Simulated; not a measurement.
## How well the gap of SrSnO3 (Pm-3m) can be computed

Wanted: the gap of SrSnO3 (Pm-3m) by functionals, hybrids and G0W0, carried to the basis limit, with what remains uncertain.

Program: an electronic-structure code. Level of theory: density functionals, hybrids, G0W0, plane waves, PAW. Results are calculated unless marked as measured.

The database entry behind the starting cell is an old determination (1946), so it need not match the best structure at ambient conditions.

## (1) Set-up

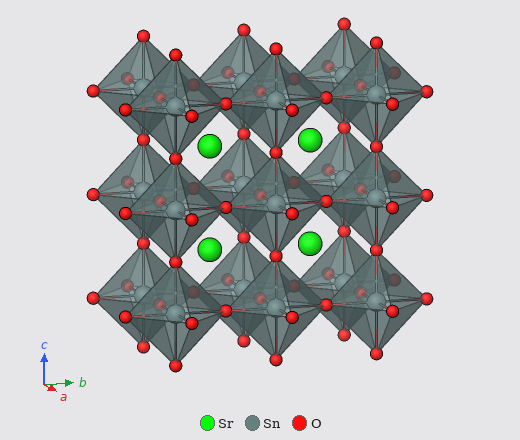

The cell as given, slightly off an axis (strontium green, tin teal, oxygen red). 1×2×2 cells are drawn. Some periodic images of atoms are drawn too.

The cell and positions come from the Crystallography Open Database and are kept as given unless a step says otherwise. The default PAW set here is soft_2. Its files were made with PBE.

## (2) LDA bands

The cheap functional maps the bands first; the places of the edges decide which points the dearer methods must see.

This step: DFT, LDA, plane waves, PAW.

Contents of input.yaml:

```yaml
crystal:
  lattice:
    - [4.0254, 0.0, 0.0]
    - [0.0, 4.0254, 0.0]
    - [0.0, 0.0, 4.0254]
  atoms:
    - { symbol: Sr, position: [0.5, 0.5, 0.5] }
    - { symbol: Sn, position: [0.0, 0.0, 0.0] }
    - { symbol: O, position: [0.5, 0.0, 0.0] }
    - { symbol: O, position: [0.0, 0.5, 0.0] }
    - { symbol: O, position: [0.0, 0.0, 0.5] }
kpoints:
  mp_grid: { grid: [6, 6, 6] }
  band_path:
    path:
      - [[0.0, 0.0, 0.0], [0.0, 0.5, 0.0], [0.5, 0.5, 0.0], [0.0, 0.0, 0.0], [0.5, 0.5, 0.5], [0.0, 0.5, 0.0]]
      - [[0.5, 0.5, 0.5], [0.5, 0.5, 0.0]]
    npoints: 10
hamiltonian:
  xc: lda
scf:
  occupations: { method: fermi_dirac, width: 0.02 }
  n_extra_bands: 5
output:
  eigenvalues: true
  write_density: true
  write_potential: true
  elf: true
  volumetric_format: npy
```

Run with:

```sh
$ dft run input.yaml --threads 3 --pin off --max-ram 92160MiB --backend cuda --events-out ev --progress --plain --runs-dir out --devices 1 --max-vram 13GiB  # rebuilt from the run's record
```

Numbers of over 12 decimals in the logs are rounded to 6 here.

The program printed:

```text
scf.n_extra_bands = 5 over 21 filled bands (N_el = 42.0): the run solves 26 bands
GPUs: using 1 of 1 available (devices: 1).
Engine: dft, x86_64-unknown-linux-gnu
Pseudopotentials: kind: paw
Pseudopotential: Sr, paw, valence charge 10, recommended cutoff 420 eV (normal), Sr.paw
Pseudopotential: Sn, paw, valence charge 14, recommended cutoff 420 eV (normal), Sn.paw
Pseudopotential: O, paw, valence charge 6, recommended cutoff 420 eV (normal), O.paw
Functional definition: SPW92
  exchange = slater_x
  correlation = pw_c
device memory: the entry about to start is reckoned to put 0.9 GiB on a device that reports 63.9 GiB free (of which the cap on the GPU budget leaves the run 13.0 GiB)
GPU FFT provider: cuFFT
GPU libraries: cuBLAS 13.8.2, cuFFT 12.4.0, cuSOLVER 12.3.4
Crystal: 5 atoms, lattice volume = 65.227 Å³
Basis set: ecut = 420 eV, 1309 PW (Γ)
Bands: 26, of which v1, the nominal top of the filled ones, is band 21 counted from 1 (20 counted from 0)
Symmetry: 48 space group operations
Space group: Pm-3m (ITA 221), of the structure as read, at distance tolerance 4.0e-5 Å
k-points: 20 of 216
Non-local potential: Sr, projectors of the file, l = 0: 3, l = 1: 2, l = 2: 2
Non-local potential: Sn, projectors of the file, l = 0: 2, l = 1: 2, l = 2: 2, l = 3: 2
Non-local potential: O, projectors of the file, l = 0: 2, l = 1: 2, l = 2: 1
PAW form: soft (Blöchl's): semilocal exchange-correlation on the pseudo side does not see the compensation charge
PAW frozen core: Sr, regenerated for the run's functional, and the local potential with it (the file was generated under x = pbe(κ = 0.804, μ = 0.219515), c = pbe(β = 0.066725))
PAW frozen core: Sn, regenerated for the run's functional, and the local potential with it (the file was generated under x = pbe(κ = 0.804, μ = 0.219515), c = pbe(β = 0.066725))
PAW frozen core: O, regenerated for the run's functional, and the local potential with it (the file was generated under x = pbe(κ = 0.804, μ = 0.219515), c = pbe(β = 0.066725))
PAW one-centre angular grid: Sr, 110 points (default); XC on 64 Gauss nodes
PAW one-centre angular grid: Sn, 590 points (default); XC on 64 Gauss nodes
PAW one-centre angular grid: O, 110 points (default); XC on 64 Gauss nodes
Initial density: superposition of atomic densities (neutral atoms: chi_scale 0, normalization atom), corrected by the library's trained network
Initial wavefunctions: pseudopotential atomic-orbital guess
GPU buffer pool allocated for 19683 grid points (all kernels)
GPU transforms: local potential and band sums: pruned to the plane-wave sphere, on 27×27×27
Functional: x = slater, c = lda
SCF iter   1: F=—  HF=-10993.609074 eV  |F-HF|=—  |Δ(HF+E_count)|=         —  Δρ=1.74e-2  dr2=1.70e-1  ethr=1.77e-3  ⟨swp⟩=8.1  Hψ=3004  notcnv=0
preconditioner: auto → Resta (q_TF=auto, 2.535 Å⁻¹)  ε∞=3.7  [insulator: Δε(μ)=1.446 eV  Ē_g=17.652 eV  σ=0.020 eV  W_gap=1.00  n_scr=18 (ndim 8)  ℏωp=29.1 eV  f_vac=0.001  D(μ)=0.00/eV (n_scr^D=0)  ε∞_Penn≈3.7]
SCF iter   2: F=—  HF=-10993.561972 eV  |F-HF|=—  |Δ(HF+E_count)|=   4.71e-2  Δρ=4.81e-3  dr2=4.93e-3  ethr=4.04e-4  ⟨swp⟩=2.1  Hψ=907  notcnv=0  defer=17
SCF iter   3: F=—  HF=-10993.560184 eV  |F-HF|=—  |Δ(HF+E_count)|=   1.79e-3  Δρ=2.08e-3  dr2=1.51e-3  ethr=1.17e-5  ⟨swp⟩=2.0  Hψ=930  notcnv=0  defer=20
SCF iter   4: F=—  HF=-10993.559730 eV  |F-HF|=—  |Δ(HF+E_count)|=   4.54e-4  Δρ=5.96e-4  dr2=1.15e-4  ethr=3.60e-6  ⟨swp⟩=1.6  Hψ=664  notcnv=0  defer=20
SCF iter   5: F=—  HF=-10993.559702 eV  |F-HF|=—  |Δ(HF+E_count)|=   2.77e-5  Δρ=7.51e-5  dr2=2.40e-6  ethr=2.75e-7  ⟨swp⟩=2.9  Hψ=910  notcnv=0  defer=20
SCF iter   6: F=—  HF=-10993.559856 eV  |F-HF|=—  |Δ(HF+E_count)|=   1.54e-4  Δρ=7.09e-6  dr2=4.53e-8  ethr=2.38e-10  ⟨swp⟩=7.1  Hψ=2072  notcnv=0
SCF iter   7: F=-10993.559856 eV  HF=-10993.559856 eV  |F-HF|=2.66e-10  |Δ(HF+E_count)|=   2.22e-9  Δρ=1.22e-6  dr2=8.62e-10  ethr=1.08e-10  ⟨swp⟩=1.0  Hψ=1314  notcnv=0
SCF 1 converged in 7 iterations: F = -10993.559856 eV  dr2 = 8.62e-10
[...]
device memory: the entry about to start is reckoned to put 1.5 GiB on a device that reports 63.1 GiB free (of which the cap on the GPU budget leaves the run 13.0 GiB)
NSCF: frozen V_eff on 62 k-points, pencils in batches of 32, up to order 116
SCF converged after 7 iterations
Free energy (F): -10993.559856 eV
Harris-Foulkes:  -10993.559856 eV  (|F-HF|=2.66e-10)
Internal energy: -10993.559856 eV  (E = F + TS)
E sigma→0 (E₀):  -10993.559856 eV
Fermi energy:    10.366926 eV
--- Per-component energies (eV) ---
  E_band       = -93.395738
  E_kinetic    = 963.412307
  E_local      = -2355.375908  (includes V_loc(G=0)·N_el)
  E_nonlocal   = 331.595848
  E_hartree    = 1018.102044
  E_xc         = -767.334454
  E_vxc        = -540.223553  (∫ρ·V_xc dr)
  E_paw        = -7046.537202  (= ΣΔE_a)
  E_vpaw       = -529.015954  (= ΣTr[D̂ρ^β])
  E_aug_tail   = 0.007428  (compensation charges beyond the density's cutoff)
  E_ewald      = -3138.439715
  E_core_change = 1.009798  (= ΣΔE_core)
  E_smearing   = -0.000000  (= −TS)
  E_closure    = -0.000000  (closes the sum)
  Σ components = -10993.559856   (vs F -10993.559856, Δ=0.00e0)
--- Band table (eV; the first three rows and the last of 20) ---
  k-point 0: bands = [... 17 lower, 8.4027, 8.6751, 8.6751, 8.6751, 11.1612, 14.6622, 14.6622, 15.4190, ... 1 higher]
  k-point 1: bands = [... 17 lower, 8.3180, 8.3180, 8.6053, 8.6053, 12.1319, 15.0555, 15.0994, 15.9825, ... 1 higher]
  k-point 2: bands = [... 17 lower, 8.2050, 8.2050, 8.4311, 8.4311, 13.9894, 15.9115, 15.9787, 17.0044, ... 1 higher]
  k-point 19: bands = [... 17 lower, 8.9329, 9.5377, 9.5377, 9.5377, 15.0931, 15.0931, 15.0931, 18.3783, ... 1 higher]
```

Wall time 6.3 s (1 × NVIDIA H100 80GB HBM3 (shared by 6 runs) with 3 threads of AMD EPYC 7R13 (Zen 3), shared host); peak memory 0.94 GiB; 2.8 s of CPU time.

This step gave:

- filled bands: 21
- gap: 1.624 eV
- valence top at: R
- conduction bottom at: Γ
- least direct gap: 2.486 eV

The gap is indirect, with the least direct gap 0.86 eV higher.

The electronic bands at the labelled points (eV, zero at the top of the highest nominally filled band):

```csv
point,band 18,band 19,band 20,band 21,band 22,band 23,band 24,band 25
Γ,-1.14,-0.86,-0.86,-0.86,1.62,5.12,5.12,5.88
X,-1.32,-1.32,-1.26,-1.26,5.62,6.82,6.90,7.56
M,-1.76,-1.76,-0.62,-0.08,7.11,7.73,8.50,8.80
Γ,-1.14,-0.86,-0.86,-0.86,1.62,5.12,5.12,5.88
R,-0.60,0.00,0.00,0.00,5.56,5.56,5.56,8.84
X,-1.32,-1.32,-1.26,-1.26,5.62,6.82,6.90,7.56
jump to R,-0.60,0.00,0.00,0.00,5.56,5.56,5.56,8.84
M,-1.76,-1.76,-0.62,-0.08,7.11,7.73,8.50,8.80
```

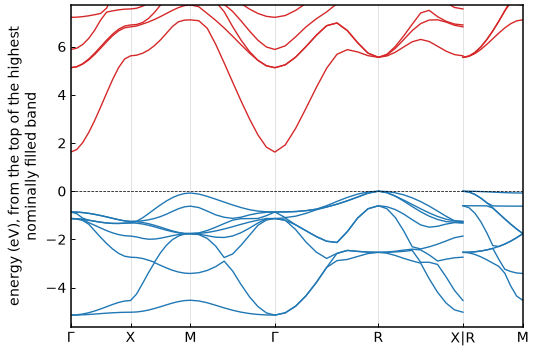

Electronic bands along the path; lines of filled and empty bands in two colours.

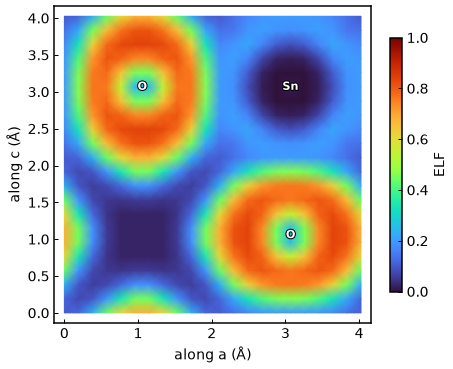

ELF in the ac plane at fractional y = 0.000, with atoms of Sn and O within 0.2 Å of it. It is the smooth field of the valence electrons, not physical close to the nuclei. The map starts off the cell's origin, so that atoms lie inside it.

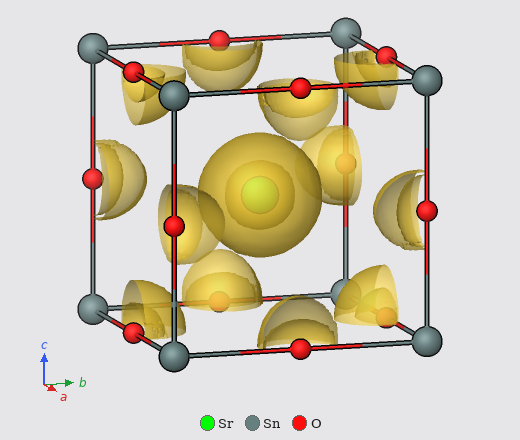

Surface of ELF = 0.79.

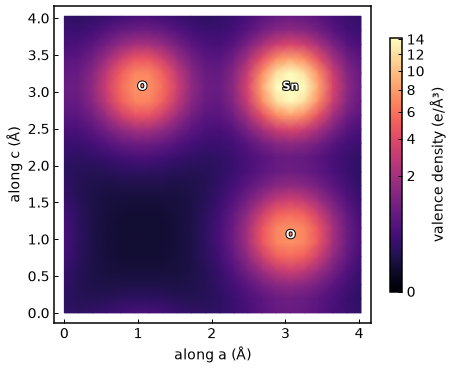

Valence density in the ac plane at fractional y = 0.000, with atoms of Sn and O within 0.2 Å of it. It is the smooth field of the valence electrons, not physical close to the nuclei. The map starts off the cell's origin, so that atoms lie inside it. The colour scale is stretched toward low values.

## (3) LDA+SOC

The many-body steps leave out spin-orbit coupling, so its effect is taken from a two-component run, with twice the bands.

This step: DFT, LDA with spin-orbit coupling, plane waves, PAW.

input.yaml, the sections that differ from step 2:

```yaml
kpoints:
  mp_grid: { grid: [6, 6, 6] }
  band_path:
    path: [[0.0, 0.0, 0.0], [0.0, 0.5, 0.0], [0.5, 0.5, 0.0], [0.5, 0.5, 0.5]]
    npoints: 1
scf:
  occupations: { method: fixed }
  n_extra_bands: 10
magnetization:
  noncollinear: true
  spin_orbit: true
output:
  eigenvalues: true
# crystal, hamiltonian: as in step 2
```

The program printed:

```text
[...]
GPUs: using 1 of 1 available (devices: 1).
[...]
non-collinear run that drives no moment, with spin-orbit: no starting moment large enough to seed its density (crystal.atoms[].spin), no starting occupations that ask for one, no magnetisation constraint and no magnetic field, so the semilocal B_xc is pinned to zero
[...]
GPU FFT provider: cuFFT
[...]
k-point 0: bands = [... 38 lower, 8.6988, 8.6988, 8.6988, 8.6988, 11.1676, 11.1676, 14.6622, 14.6622, ... 6 higher]
  k-point 1: bands = [... 38 lower, 8.5801, 8.5801, 8.6287, 8.6287, 12.1360, 12.1360, 15.0554, 15.0554, ... 6 higher]
  k-point 2: bands = [... 38 lower, 8.4071, 8.4071, 8.4526, 8.4526, 13.9916, 13.9916, 15.9115, 15.9115, ... 6 higher]
  k-point 19: bands = [... 38 lower, 9.5425, 9.5425, 9.5425, 9.5425, 14.9479, 14.9479, 15.1494, 15.1494, ... 6 higher]
[key lines of the parts left out:]
SCF converged after 8 iterations
Magnetization: |M| = 0.0000 μB,  M = (+0.0000, +0.0000, +0.0000) μB
Free energy (F): -10996.192736 eV
Fermi energy:    9.542489 eV
```

It took 5 s on 1 × NVIDIA H100 80GB HBM3 (shared by 6 runs) with 3 threads; peak memory 0.95 GiB; 5.5 s of CPU time.

This step gave:

| Quantity | Value |
| --- | --- |
| gap | 1.625 eV |
| valence top at | R |
| conduction bottom at | Γ |
| least direct gap | 2.469 eV |

The gap is that of LDA.

## (4) r2SCAN

The meta-GGA depends on the orbitals through the kinetic-energy density, which usually opens the gap somewhat.

This step: DFT, r2SCAN, plane waves, PAW.

input.yaml, as its differences from that of step 3:

```diff
@@ -17,9 +17,6 @@
 hamiltonian:
-  xc: lda
+  xc: r2scan
 scf:
   occupations: { method: fixed }
-  n_extra_bands: 10
-magnetization:
-  noncollinear: true
-  spin_orbit: true
+  n_extra_bands: 5
 output:
```

The program printed:

```text
[...]
GPUs: using 1 of 1 available (devices: 1).
[...]
GPU FFT provider: cuFFT
GPU libraries: cuBLAS 13.8.2, cuFFT 12.4.0, cuSOLVER 12.3.4
Crystal: 5 atoms, lattice volume = 65.227 Å³
Basis set: ecut = 500 eV, 1647 PW (Γ), exchange–correlation on 120×120×120 points (64 copies of the dense FFT grid, shifted against one another)
[...]
--- Band table (eV; the first three rows and the last of 20) ---
  k-point 0: bands = [... 17 lower, 8.3920, 8.6986, 8.6986, 8.6986, 12.1008, 15.4283, 15.4283, 16.6205, ... 1 higher]
  k-point 1: bands = [... 17 lower, 8.3129, 8.3129, 8.6271, 8.6271, 13.0253, 15.8271, 15.8538, 17.1687, ... 1 higher]
  k-point 2: bands = [... 17 lower, 8.2061, 8.2061, 8.4504, 8.4504, 14.8998, 16.7191, 16.7213, 17.7962, ... 1 higher]
  k-point 19: bands = [... 17 lower, 9.0164, 9.5464, 9.5464, 9.5464, 15.9636, 15.9636, 15.9636, 19.4413, ... 1 higher]
[key lines of the parts left out:]
SCF converged after 6 iterations
Free energy (F): -11303.922411 eV
Fermi energy:    9.546393 eV
```

Elapsed: 7 s, on 1 × NVIDIA H100 80GB HBM3 (shared by 6 runs) with 3 threads; peak memory 0.96 GiB.

This step gave:

* gap: 2.554 eV
* valence top at: R
* conduction bottom at: Γ
* least direct gap: 3.402 eV

The gap stands +0.93 eV against LDA.

## (5) HSE06

The screened hybrid is the usual rung above semilocal functionals: a quarter of exact exchange, cut off beyond a few ångström.

This step: DFT, HSE06, plane waves, PAW.

input.yaml, as its differences from that of step 4:

```diff
@@ -12,3 +12,3 @@
 kpoints:
-  mp_grid: { grid: [6, 6, 6] }
+  mp_grid: { grid: [4, 4, 4] }
   band_path:
@@ -17,3 +17,3 @@
 hamiltonian:
-  xc: r2scan
+  xc: hse06
 scf:
```

The program printed:

```text
[...]
GPUs: using 1 of 1 available (devices: 1).
[...]
davidson cushion auto → on  (no smearing: the cushion is to keep the highest requested band from converging to the state above it; pin scf.eigensolver.cushion to override)
[...]
GPU FFT provider: cuFFT
GPU libraries: cuBLAS 13.8.2, cuFFT 12.4.0, cuSOLVER 12.3.4
Crystal: 5 atoms, lattice volume = 65.227 Å³
Basis set: ecut = 420 eV, 1309 PW (Γ)
[...]
Fermi energy:    8.732791 eV
[...]
--- Band table (eV; the first three rows and the last of 10) ---
  k-point 0: bands = [... 17 lower, 7.5133, 7.8932, 7.8932, 7.8932, 12.2573, 15.6928, 15.6928, 16.6374, ... 1 higher]
  k-point 1: bands = [... 17 lower, 7.3626, 7.3626, 7.7233, 7.7233, 14.1405, 16.5378, 16.5832, 17.8754, ... 1 higher]
  k-point 2: bands = [... 17 lower, 7.3168, 7.3168, 7.4712, 7.4712, 16.4553, 17.4834, 17.5295, 18.2209, ... 1 higher]
  k-point 9: bands = [... 17 lower, 8.3460, 8.7328, 8.7328, 8.7328, 16.1613, 16.1613, 16.1613, 19.6575, ... 1 higher]
[key lines of the parts left out:]
Free energy (F): -11280.342701 eV
```

The job ended after 10 s (1 × NVIDIA H100 80GB HBM3 (shared by 6 runs) with 3 threads; peak memory 1.1 GiB).

This step gave:

```
gap                  : 3.525 eV
valence top at       : R
conduction bottom at : Γ
least direct gap     : 4.364 eV
```

The gap stands +1.90 eV against LDA.

## (6) PBE0

PBE0 keeps its quarter of exact exchange at all distances, which suits crystals with ε∞ near 4 best.

This step: DFT, PBE0, plane waves, PAW.

input.yaml, as its differences from that of step 5:

```diff
@@ -17,3 +17,3 @@
 hamiltonian:
-  xc: hse06
+  xc: pbe0
 scf:
```

The program printed:

```text
[...]
GPUs: using 1 of 1 available (devices: 1).
[...]
GPU FFT provider: cuFFT
GPU libraries: cuBLAS 13.8.2, cuFFT 12.4.0, cuSOLVER 12.3.4
Crystal: 5 atoms, lattice volume = 65.227 Å³
Basis set: ecut = 420 eV, 1309 PW (Γ)
Bands: 26, of which v1, the nominal top of the filled ones, is band 21 counted from 1 (20 counted from 0)
Symmetry: 48 space group operations
[...]
k-points: 10 of 64
[...]
Fermi energy:    8.337896 eV
[...]
--- Band table (eV; the first three rows and the last of 10) ---
  k-point 0: bands = [... 17 lower, 7.1119, 7.4987, 7.4987, 7.4987, 12.5951, 16.0459, 16.0459, 16.9772, ... 1 higher]
  k-point 1: bands = [... 17 lower, 6.9577, 6.9577, 7.3232, 7.3232, 14.5003, 16.8967, 16.9472, 18.2244, ... 1 higher]
  k-point 2: bands = [... 17 lower, 6.9107, 6.9107, 7.0652, 7.0652, 16.8374, 17.8504, 17.9044, 18.5976, ... 1 higher]
  k-point 9: bands = [... 17 lower, 7.9570, 8.3379, 8.3379, 8.3379, 16.5219, 16.5219, 16.5219, 20.0121, ... 1 higher]
[key lines of the parts left out:]
Free energy (F): -11279.694401 eV
```

Run time: 11 s. Hardware: 1 × NVIDIA H100 80GB HBM3 (shared by 6 runs) with 3 threads; peak memory 1.1 GiB.

This step gave:

| Property | Result |
| --- | --- |
| gap | 4.257 eV |
| valence top at | R |
| conduction bottom at | Γ |
| least direct gap | 5.096 eV |

The gap stands +2.63 eV against LDA.

(Part 1 of 3 ends here.)

[Paths, hosts, dates, memory and timing lines, banners, echoed tables and standing remarks are left out of the program output.]

[Logs are printed without paths, hosts, clocks, repeated set-up lines and the standing remarks that a program may print on its own settings, such as how far it seeks lower states.]

[Runs of the session that timed out or met a known fault of the program may be left out.]

[Cells called generated may have been cut or substituted from an entry of the Crystallography Open Database or the Materials Project.]

[Hosts, paths, dates, database ids (printed as entryN), source tags and the programs' standing remarks are cut or masked in the printed files.]
